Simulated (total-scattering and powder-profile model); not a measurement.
# Reading crystallite size from peak widths: CrSbO₄

CrSbO₄, monoclinic, space group P2/m (No. 10), a = 5.068 Å, b = 3.121 Å, c = 5.345 Å and β = 110.5° (computed by DFT). The lines were simulated for Cu Kα₁ and Kα₂ radiation with everything equal but the crystallites: large ones, ones of 12 nm and 8 nm, and ones with a microstrain of 0.4 %. The left panel shows the shape that the simulation gives one line, without its neighbours; the right one shows the widths of all lines. All widths are those of the Kα₁ line alone; the Kα₂ line beside it widens the peak that is measured.

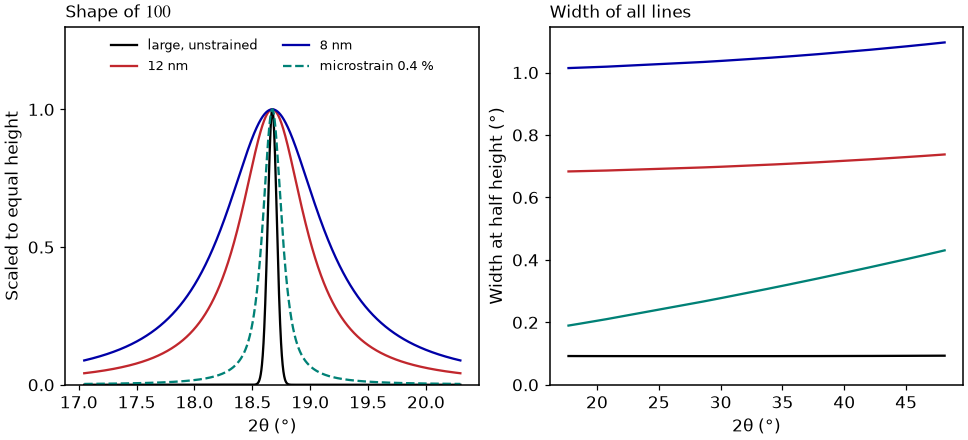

(100) at 18.7° is 0.092° wide for large, unstrained crystallites, which is the instrument's share, and 1.016° for crystallites of 8 nm. Scherrer's formula D = 0.9λ/(β cos θ), with the difference of 0.924° as β, gives 8.7 nm against the 8 nm put in; the two widths don't simply add, since the instrument's part is Gaussian and that of the size Lorentzian. Microstrain, a spread of the lattice constants, broadens lines by 4ε tan θ and so acts most at high angles (0.190° to 0.430° wide over this range at 0.4 %), while the size broadens them by 1/cos θ, nearly evenly at low angles. That difference tells the two apart. The run says nothing on whether this crystal structure is the stable one.
